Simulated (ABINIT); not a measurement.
# Quasiparticle gap of BAs (F-43m) in ABINIT, part 2 of 3

Wanted: ground state, empty states, screening and self-energy for BAs (F-43m).

ABINIT 10.8.3; LDA and many-body steps on it, plane waves. Known limits of the many-body steps: not at the basis limit; no spin-orbit coupling; coarse k mesh.

So far. Step 2 (Ground state): The gap is indirect, with the least direct gap 2.11 eV higher.

## 3. Bands along the symmetry lines

Level of this step: DFT, LDA, plane waves, norm-conserving pseudopotentials (ABINIT).

Levels along a band path, at the cheap level, show where the edges lie and whether the meshes to come will hold them.

Contents of run.abi:

```
acell 3*1.0 Angstrom
rprim 
  -0.000000000000 2.388500000000 2.388500000000
  2.388500000000 -0.000000000000 2.388500000000
  2.388500000000 2.388500000000 -0.000000000000
ntypat 2
znucl 5 33
natom 2
typat 1 2
xred 
  0.000000000000 0.000000000000 0.000000000000
  0.250000000000 0.250000000000 0.250000000000
pp_dirpath "pseudos"
pseudos "B.upf, As.upf"
ecut 44
iscf -2
irdden 1
kptopt 0
nkpt 50
kpt 
  0.00000000 0.00000000 0.00000000
  -0.06250000 -0.06250000 0.00000000
  -0.12500000 -0.12500000 0.00000000
  -0.18750000 -0.18750000 0.00000000
  -0.25000000 -0.25000000 0.00000000
  -0.31250000 -0.31250000 0.00000000
  -0.37500000 -0.37500000 0.00000000
  -0.43750000 -0.43750000 0.00000000
  -0.50000000 -0.50000000 0.00000000
  -0.48437500 -0.48437500 0.03125000
  -0.46875000 -0.46875000 0.06250000
  -0.45312500 -0.45312500 0.09375000
  -0.43750000 -0.43750000 0.12500000
  -0.42187500 -0.42187500 0.15625000
  -0.40625000 -0.40625000 0.18750000
  -0.39062500 -0.39062500 0.21875000
  -0.37500000 -0.37500000 0.25000000
  -0.37500000 0.00000000 0.37500000
  -0.32812500 0.00000000 0.32812500
  -0.28125000 0.00000000 0.28125000
  -0.23437500 0.00000000 0.23437500
  -0.18750000 0.00000000 0.18750000
  -0.14062500 0.00000000 0.14062500
  -0.09375000 0.00000000 0.09375000
  -0.04687500 0.00000000 0.04687500
  0.00000000 0.00000000 0.00000000
  0.00000000 0.00000000 0.06250000
  0.00000000 0.00000000 0.12500000
  0.00000000 0.00000000 0.18750000
  0.00000000 0.00000000 0.25000000
  0.00000000 0.00000000 0.31250000
  0.00000000 0.00000000 0.37500000
  0.00000000 0.00000000 0.43750000
  -0.00000000 -0.00000000 0.50000000
  -0.06250000 -0.03125000 0.46875000
  -0.12500000 -0.06250000 0.43750000
  -0.18750000 -0.09375000 0.40625000
  -0.25000000 -0.12500000 0.37500000
  -0.31250000 -0.15625000 0.34375000
  -0.37500000 -0.18750000 0.31250000
  -0.43750000 -0.21875000 0.28125000
  -0.50000000 -0.25000000 0.25000000
  -0.50000000 -0.28125000 0.21875000
  -0.50000000 -0.31250000 0.18750000
  -0.50000000 -0.34375000 0.15625000
  -0.50000000 -0.37500000 0.12500000
  -0.50000000 -0.40625000 0.09375000
  -0.50000000 -0.43750000 0.06250000
  -0.50000000 -0.46875000 0.03125000
  -0.50000000 -0.50000000 0.00000000
istwfk *1
nband 23
nbdbuf 5
tolwfr 1e-07
nstep 50
prtwf 0
prtvol 0
indata_prefix "in"
outdata_prefix "out"
tmpdata_prefix "tmp"
```

On the command line:

```
$ OMP_NUM_THREADS=1 mpirun -n 4 abinit run.abi > log
```

Numbers of over 12 decimals in the logs are rounded to 6 here.

Log:

```text
.Version 10.8.3 of ABINIT. v10.8.2 released Aug 2026.

 Symmetries : space group F-4 3 m (#216); Bravais cF (face-center cubic)
[... echo of the input left out ...]
== DATASET  1 ==================================================================
-   mpi_nproc: 4, omp_nthreads: 1 (-1 if OMP is not activated)

--- !DatasetInfo
iteration_state: {dtset: 1, }
dimensions: {natom: 2, nkpt: 50, mband: 23, nsppol: 1, nspinor: 1, nspden: 1, mpw: 2637, }
cutoff_energies: {ecut:  44.0, pawecutdg:  -1.0, }
electrons: {nelect:   2.60000000E+01, charge:   0.00000000E+00, occopt:   1.00000000E+00, tsmear:   1.00000000E-02, }

 Real(R)+Recip(G) space primitive vectors, cartesian coordinates (Bohr,Bohr^-1):
 R(1)=  0.0000000  4.5136109  4.5136109  G(1)= -0.1107761  0.1107761  0.1107761
 R(2)=  4.5136109  0.0000000  4.5136109  G(2)=  0.1107761 -0.1107761  0.1107761
 R(3)=  4.5136109  4.5136109  0.0000000  G(3)=  0.1107761  0.1107761 -0.1107761
 Unit cell volume ucvol=  1.8390873E+02 bohr^3
 Angles (23,13,12)=  6.00000000E+01  6.00000000E+01  6.00000000E+01 degrees

 getcut: wavevector=  0.0000  0.0000  0.0000  ngfft=  40  40  40
         ecut(hartree)=     44.000   => boxcut(ratio)=   2.09860

--- Pseudopotential description ------------------------------------------------
- B Generated using ONCVPSP code by D. R. Hamann
-  5.00000   3.00000  180309                  znucl, zion, pspdat
12 -1012 1 -1 1498                            pspcod,pspxc,lmax,lloc,mmax
     nproj     2     2     0
  pspatm : epsatm=    3.19369156
         --- l  ekb(1:nproj) -->
             0    8.437831    1.245441
             1   -3.670611   -0.766497
 pspatm: atomic psp has been read  and splines computed

- As Generated using ONCVPSP code by D. R. Hamann
- 33.00000  23.00000  180309                  znucl, zion, pspdat
12 -1012 2 -1 1326                            pspcod,pspxc,lmax,lloc,mmax
     nproj     2     2     2
  pspatm : epsatm=   24.70505022
         --- l  ekb(1:nproj) -->
             0    4.065557   -2.237212
[...]
pspatm: atomic psp has been read  and splines computed

--------------------------------------------------------------------------------

================================================================================
 prteigrs : about to open file out_EIG
 Non-SCF case, kpt    1 (  0.00000  0.00000  0.00000), residuals and eigenvalues=
  4.87E-08  2.02E-08  4.62E-08  8.63E-08  4.14E-08  2.09E-08  9.24E-08  4.30E-08
  7.78E-08  5.52E-08  8.94E-09  6.14E-08  3.61E-08  2.61E-08  7.01E-08  3.74E-08
  8.85E-08  7.73E-08  4.51E-08  3.45E-07  7.23E-08  4.35E-08  8.10E-08
 -6.4964E+00 -4.4342E+00 -4.4342E+00 -4.4342E+00 -1.0353E+00 -1.0353E+00
 -1.0353E+00 -1.0345E+00 -1.0345E+00 -2.8054E-01  2.8531E-01  2.8531E-01
  2.8531E-01  4.0509E-01  4.0509E-01  4.0509E-01  4.5588E-01  6.2946E-01
  7.7267E-01  7.7267E-01  8.1267E-01  8.1267E-01  8.1267E-01
[...]
6.7754E-01  7.8674E-01  8.4044E-01  8.4044E-01  8.9822E-01
[...]
Non-SCF case, kpt   49 ( -0.50000 -0.46875  0.03125), residuals and eigenvalues=
[...]
9.0464E-01  9.3173E-01  9.5369E-01  1.0044E+00  1.0207E+00
 Non-SCF case, kpt   50 ( -0.50000 -0.50000  0.00000), residuals and eigenvalues=
[...]
-1.0345E+00 -1.0345E+00 -1.0340E+00 -1.2941E-01 -2.3936E-02  1.3574E-01
  1.3574E-01  3.3479E-01  3.3826E-01  6.9903E-01  6.9903E-01  7.5037E-01
  9.1417E-01  9.4727E-01  9.4727E-01  9.8530E-01  1.0132E+00

--- !ResultsGS
iteration_state: {dtset: 1, }
comment   : Summary of ground state results
lattice_vectors:
- [ -0.0000000,   4.5136109,   4.5136109, ]
- [  4.5136109,  -0.0000000,   4.5136109, ]
- [  4.5136109,   4.5136109,  -0.0000000, ]
lattice_lengths: [   6.38321,    6.38321,    6.38321, ]
lattice_angles: [ 60.000,  60.000,  60.000, ] # degrees, (23, 13, 12)
lattice_volume:   1.8390873E+02
convergence: {deltae:  0.000E+00, res2:  0.000E+00, residm:  9.995E-08, diffor:  0.000E+00, }
etotal    :  -3.11277457E+02
entropy   :   0.00000000E+00
fermie    :   2.85306864E-01
cartesian_stress_tensor: null
pressure_GPa: null
xred      :
- [  0.0000E+00,   0.0000E+00,   0.0000E+00,  B]
- [  2.5000E-01,   2.5000E-01,   2.5000E-01, As]
cartesian_forces: null
force_length_stats: {min: null, max: null, mean: null, }

 Integrated electronic density in atomic spheres:
 ------------------------------------------------
 Atom  Sphere_radius  Integrated_density
[...]
================================================================================

 ----iterations are completed or convergence reached----

 Mean square residual over all n,k,spin=   42.942E-09; max=  99.948E-09
 reduced coordinates (array xred) for    2 atoms
       0.000000000000      0.000000000000      0.000000000000
       0.250000000000      0.250000000000      0.250000000000

 cartesian coordinates (angstrom) at end:
    1      0.000000     0.000000     0.000000
    2      1.194250     1.194250     1.194250
 length scales=  1.889726125908  1.889726125908  1.889726125908 bohr
              =  1.000000000000  1.000000000000  1.000000000000 angstroms
 prteigrs : about to open file out_EIG
 Eigenvalues (hartree) for nkpt=  50  k points:
 kpt#   1, nband= 23, wtk=  1.00000, kpt=  0.0000  0.0000  0.0000 (reduced coord)
[...]
kpt#   2, nband= 23, wtk=  1.00000, kpt= -0.0625 -0.0625  0.0000 (reduced coord)
[...]
kpt#   3, nband= 23, wtk=  1.00000, kpt= -0.1250 -0.1250  0.0000 (reduced coord)
[...]
kpt#  49, nband= 23, wtk=  1.00000, kpt= -0.5000 -0.4687  0.0313 (reduced coord)
[...]
0.69659    0.74841    0.90464    0.93173    0.95369    1.00439    1.02070
 kpt#  50, nband= 23, wtk=  1.00000, kpt= -0.5000 -0.5000  0.0000 (reduced coord)
  -6.49641   -4.43409   -4.43408   -4.43408   -1.03537   -1.03460   -1.03449   -1.03449
  -1.03403   -0.12941   -0.02394    0.13574    0.13574    0.33479    0.33826    0.69903
   0.69903    0.75037    0.91417    0.94727    0.94727    0.98530    1.01316

== END DATASET(S) ==============================================================
================================================================================

 -outvars: echo values of variables after computation  --------
            nband          23
             nkpt          50
          spgroup         216
 [... the other variables as echoed above ...]

 Calculation completed.
```

Wall time 13 s (4 MPI ranks of Arm Neoverse V1, shared host); peak memory 0.29 GiB.

Numbers from this step:

| Property | Result |
| --- | --- |
| gap | 1.151 eV |
| k of the valence top | 0, 0, 0 |
| k of the conduction bottom | -0.375, -0.375, 0 |
| least direct gap | 3.259 eV |

The gap is 1.151 eV, as in the run before at this level.

The electronic bands at the labelled points (eV, zero at the top of the highest filled band):

| point | band 10 | band 11 | band 12 | band 13 | band 14 | band 15 | band 16 | band 17 |
| --- | --- | --- | --- | --- | --- | --- | --- | --- |
| Γ | -15.40 | 0.00 | 0.00 | 0.00 | 3.26 | 3.26 | 3.26 | 4.64 |
| X | -11.29 | -8.42 | -4.07 | -4.07 | 1.35 | 1.44 | 11.26 | 11.26 |
| U | -11.32 | -8.03 | -5.96 | -3.48 | 2.00 | 5.49 | 9.16 | 9.66 |
| jump to K | -11.32 | -8.03 | -5.96 | -3.48 | 2.00 | 5.49 | 9.16 | 9.66 |
| Γ | -15.40 | 0.00 | 0.00 | 0.00 | 3.26 | 3.26 | 3.26 | 4.64 |
| L | -12.55 | -8.74 | -1.81 | -1.81 | 2.68 | 4.78 | 4.78 | 8.73 |
| W | -11.13 | -7.93 | -5.50 | -5.20 | 5.21 | 5.86 | 6.72 | 7.06 |
| X | -11.29 | -8.42 | -4.07 | -4.07 | 1.35 | 1.44 | 11.26 | 11.26 |

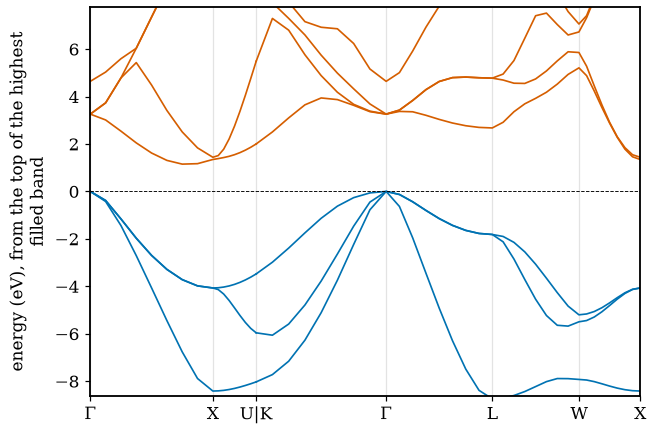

Electronic bands along the path; lines of filled and empty bands in two colours.

## 4. Empty states on the mesh, 4×4×4 mesh, 70 bands

The sums over transitions need many empty states on a uniform mesh; this step solves for them.

Contents of run.abi:

```
acell 3*1.0 Angstrom
rprim 
  -0.000000000000 2.388500000000 2.388500000000
  2.388500000000 -0.000000000000 2.388500000000
  2.388500000000 2.388500000000 -0.000000000000
ntypat 2
znucl 5 33
natom 2
typat 1 2
xred 
  0.000000000000 0.000000000000 0.000000000000
  0.250000000000 0.250000000000 0.250000000000
pp_dirpath "pseudos"
pseudos "B.upf, As.upf"
ecut 44
ngkpt 4 4 4
nshiftk 1
shiftk 0 0 0
kptopt 1
chksymbreak 0
iscf -2
irdden 1
istwfk *1
nband 70
nbdbuf 6
tolwfr 1e-09
nstep 60
prtvol 0
indata_prefix "in"
outdata_prefix "out"
tmpdata_prefix "tmp"
```

Log:

```text
.Version 10.8.3 of ABINIT. v10.8.2 released Aug 2026.

 Symmetries : space group F-4 3 m (#216); Bravais cF (face-center cubic)
[... echo of the input left out ...]
== DATASET  1 ==================================================================
-   mpi_nproc: 4, omp_nthreads: 1 (-1 if OMP is not activated)

--- !DatasetInfo
iteration_state: {dtset: 1, }
dimensions: {natom: 2, nkpt: 8, mband: 70, nsppol: 1, nspinor: 1, nspden: 1, mpw: 2637, }
cutoff_energies: {ecut:  44.0, pawecutdg:  -1.0, }
electrons: {nelect:   2.60000000E+01, charge:   0.00000000E+00, occopt:   1.00000000E+00, tsmear:   1.00000000E-02, }

 Real(R)+Recip(G) space primitive vectors, cartesian coordinates (Bohr,Bohr^-1):
 R(1)=  0.0000000  4.5136109  4.5136109  G(1)= -0.1107761  0.1107761  0.1107761
 R(2)=  4.5136109  0.0000000  4.5136109  G(2)=  0.1107761 -0.1107761  0.1107761
 R(3)=  4.5136109  4.5136109  0.0000000  G(3)=  0.1107761  0.1107761 -0.1107761
 Unit cell volume ucvol=  1.8390873E+02 bohr^3
 Angles (23,13,12)=  6.00000000E+01  6.00000000E+01  6.00000000E+01 degrees

 getcut: wavevector=  0.0000  0.0000  0.0000  ngfft=  40  40  40
         ecut(hartree)=     44.000   => boxcut(ratio)=   2.09860

--- Pseudopotential description ------------------------------------------------
- B Generated using ONCVPSP code by D. R. Hamann
-  5.00000   3.00000  180309                  znucl, zion, pspdat
12 -1012 1 -1 1498                            pspcod,pspxc,lmax,lloc,mmax
     nproj     2     2     0
  pspatm : epsatm=    3.19369156
         --- l  ekb(1:nproj) -->
             0    8.437831    1.245441
             1   -3.670611   -0.766497
 pspatm: atomic psp has been read  and splines computed

- As Generated using ONCVPSP code by D. R. Hamann
- 33.00000  23.00000  180309                  znucl, zion, pspdat
12 -1012 2 -1 1326                            pspcod,pspxc,lmax,lloc,mmax
     nproj     2     2     2
  pspatm : epsatm=   24.70505022
         --- l  ekb(1:nproj) -->
             0    4.065557   -2.237212
[...]
pspatm: atomic psp has been read  and splines computed

--------------------------------------------------------------------------------

================================================================================
 prteigrs : about to open file out_EIG
 Non-SCF case, kpt    1 (  0.00000  0.00000  0.00000), residuals and eigenvalues=
  5.98E-10  5.66E-10  8.91E-10  1.78E-10  4.21E-10  5.23E-10  2.64E-10  1.55E-10
  6.02E-10  5.17E-11  6.62E-11  3.95E-11  9.50E-10  3.04E-10  3.25E-10  4.92E-10
  8.72E-11  8.86E-10  1.00E-10  3.25E-10  7.61E-11  1.03E-10  5.38E-10  5.20E-11
[...]
6.08E-10  6.41E-10  7.28E-10  1.25E-07  3.85E-05  5.69E-04
 -6.4964E+00 -4.4342E+00 -4.4342E+00 -4.4342E+00 -1.0353E+00 -1.0353E+00
 -1.0353E+00 -1.0345E+00 -1.0345E+00 -2.8054E-01  2.8531E-01  2.8531E-01
[...]
2.7084E+00  2.7084E+00  2.7130E+00  2.7710E+00  2.7710E+00  2.7710E+00
  2.8849E+00  3.0888E+00  3.5253E+00  3.5259E+00
 prteigrs : prtvol=0 or 1, do not print more k-points.

--- !ResultsGS
iteration_state: {dtset: 1, }
comment   : Summary of ground state results
lattice_vectors:
- [ -0.0000000,   4.5136109,   4.5136109, ]
- [  4.5136109,  -0.0000000,   4.5136109, ]
- [  4.5136109,   4.5136109,  -0.0000000, ]
lattice_lengths: [   6.38321,    6.38321,    6.38321, ]
lattice_angles: [ 60.000,  60.000,  60.000, ] # degrees, (23, 13, 12)
lattice_volume:   1.8390873E+02
convergence: {deltae:  0.000E+00, res2:  0.000E+00, residm:  9.909E-10, diffor:  0.000E+00, }
etotal    :  -3.11277457E+02
entropy   :   0.00000000E+00
fermie    :   2.85306864E-01
cartesian_stress_tensor: null
pressure_GPa: null
xred      :
- [  0.0000E+00,   0.0000E+00,   0.0000E+00,  B]
- [  2.5000E-01,   2.5000E-01,   2.5000E-01, As]
cartesian_forces: null
force_length_stats: {min: null, max: null, mean: null, }

 Integrated electronic density in atomic spheres:
 ------------------------------------------------
 Atom  Sphere_radius  Integrated_density
[...]
================================================================================

 ----iterations are completed or convergence reached----

 Mean square residual over all n,k,spin=   40.467E-11; max=  99.095E-11
 reduced coordinates (array xred) for    2 atoms
       0.000000000000      0.000000000000      0.000000000000
       0.250000000000      0.250000000000      0.250000000000

 cartesian coordinates (angstrom) at end:
    1      0.000000     0.000000     0.000000
    2      1.194250     1.194250     1.194250
 length scales=  1.889726125908  1.889726125908  1.889726125908 bohr
              =  1.000000000000  1.000000000000  1.000000000000 angstroms
 prteigrs : about to open file out_EIG
 Eigenvalues (hartree) for nkpt=   8  k points:
 kpt#   1, nband= 70, wtk=  0.01563, kpt=  0.0000  0.0000  0.0000 (reduced coord)
[...]
2.41235    2.41235    2.43080    2.43080    2.43080    2.47443    2.47443    2.47443
   2.48513    2.48513    2.48513    2.70843    2.70843    2.70843    2.71298    2.77098
   2.77098    2.77098    2.88493    3.08883    3.52532    3.52592
 prteigrs : prtvol=0 or 1, do not print more k-points.

== END DATASET(S) ==============================================================
================================================================================

 -outvars: echo values of variables after computation  --------
            nband          70
             nkpt           8
          spgroup         216
 [... the other variables as echoed above ...]

 Calculation completed.
```

The job ended after 11 s (4 MPI ranks; peak memory 0.27 GiB; 44 s of CPU time).

Numbers from this step:

* gap: 1.346 eV
* k of the valence top: 0, 0, 0
* k of the conduction bottom: 0.5, 0.5, 0
* least direct gap: 3.259 eV
* k points computed: 8
* lowest point of the top converged band, above the valence top: 67.6385 eV

On this mesh the gap is 1.346 eV. The earlier step found 1.151 eV, so this mesh misses an edge.

## 5. Screening, 4×4×4 mesh, 64 bands, screening to 166 eV

The RPA dielectric matrix is built and inverted for each q.

This step: RPA screening on LDA, plane waves, norm-conserving pseudopotentials.

Edit run.abi of step 4 so:

```diff
@@ -20,10 +20,11 @@
 chksymbreak 0
-iscf -2
-irdden 1
 istwfk *1
-nband 70
-nbdbuf 6
-tolwfr 1e-09
-nstep 60
-prtvol 0
+occopt 1
+irdwfk 1
+optdriver 3
+nband 64
+ecuteps 6.1
+inclvkb 2
+awtr 1
+symchi 1
 indata_prefix "in"
```

Log:

```text
.Version 10.8.3 of ABINIT. v10.8.2 released Aug 2026.

 Symmetries : space group F-4 3 m (#216); Bravais cF (face-center cubic)
[... echo of the input left out ...]
== DATASET  1 ==================================================================
-   mpi_nproc: 4, omp_nthreads: 1 (-1 if OMP is not activated)

--- !DatasetInfo
iteration_state: {dtset: 1, }
dimensions: {natom: 2, nkpt: 8, mband: 64, nsppol: 1, nspinor: 1, nspden: 1, mpw: 2637, }
cutoff_energies: {ecut:  44.0, pawecutdg:  -1.0, }
electrons: {nelect:   2.60000000E+01, charge:   0.00000000E+00, occopt:   1.00000000E+00, tsmear:   1.00000000E-02, }

 SCREENING: Calculation of the susceptibility and dielectric matrices

 Based on a program developped by R.W. Godby, V. Olevano, G. Onida, and L. Reining.
 Incorporated in ABINIT by V. Olevano, G.-M. Rignanese, and M. Torrent.
.Using double precision arithmetic ; gwpc =  8

[... cell and pseudopotentials left out ...]
--------------------------------------------------------------------------------

 ==== K-mesh for the wavefunctions ====
 Number of points in the irreducible wedge :     8
[... list of points left out ...]
 Together with 24 symmetry operations and time-reversal symmetry
 yields    64 points in the full Brillouin Zone.

 ==== Q-mesh for the screening function ====
 Number of points in the irreducible wedge :     8
[... list of points left out ...]
 Together with 24 symmetry operations and time-reversal symmetry
 yields    64 points in the full Brillouin Zone.

 setmesh: FFT mesh size selected  =    25x   25x   25
          total number of points  =        15625

 vcoul_init : cutoff-mode = AUXILIARY_FUNCTION
 q-points for optical limit:   1
     1)      0.000010    0.000020    0.000030

- screening: taking advantage of time-reversal symmetry
- Maximum band index for partially occupied states nbvw = 13
- Remaining bands to be divided among processors   nbcw = 51
- Number of bands treated by each node ~12

 Number of electrons calculated from density =   26.0000; Expected =   26.0000
 average of density, n =  0.141374
 r_s =    1.1908
 omega_plasma =   36.2695 [eV]

 calculating chi0 at frequencies [eV] :
  1    0.000000E+00    0.000000E+00
  2    0.000000E+00    3.626946E+01

--------------------------------------------------------------------------------
  q-point number  1        q = ( 0.000000, 0.000000, 0.000000) [r.l.u.]
--------------------------------------------------------------------------------
[... chi0 elements left out ...]
 For q-point:  0.000010 0.000020 0.000030
  dielectric constant =  14.2044
  dielectric constant without local fields =  15.5586

  Average fulfillment of the sum rule on Im[epsilon] for q-point    1 :     36.94  [%]
[... wings left out ...]
  q-point number  2        q = ( 0.250000, 0.000000, 0.000000) [r.l.u.]
--------------------------------------------------------------------------------
[... chi0 elements left out ...]
  Average fulfillment of the sum rule on Im[epsilon] for q-point    2 :     44.05  [%]

 [... 6 further q-points ...]
```

Wall time 10 s (4 MPI ranks); peak memory 0.52 GiB.

Numbers from this step:

```
ε∞ with local fields, on this mesh, along the program's q direction : 14.20
the same without local fields                                       : 15.56
plasma frequency                                                    : 36.27 eV
plane waves in the screening matrix                                 : 137
```

Local fields lower ε∞ by 9 %. On a Γ-centred mesh this coarse the value itself is usually too large, while a short band sum pulls it down.

[end of part 2 of 3]

[Paths, hosts, dates, memory and timing lines, banners, echoed tables and standing remarks are left out of the program output.]

[Logs are printed without paths, hosts, clocks, repeated set-up lines and the standing remarks that a program may print on its own settings, such as how far it seeks lower states.]

[Runs of the session that timed out or met a known fault of the program may be left out.]

[Hosts, paths, dates, database ids (printed as entryN), source tags and the programs' standing remarks are cut or masked in the printed files.]

[G0W0 gaps are taken among the corrected bands and points alone; a level outside them can change the order at an edge.]

[Where the unnamed code stands beside ABINIT at settings called matched, ABINIT's density can come from a denser mesh and the files from another edition; pairs whose starting gaps differed by over 0.03 eV were left out, so agreement reads better than it is.]
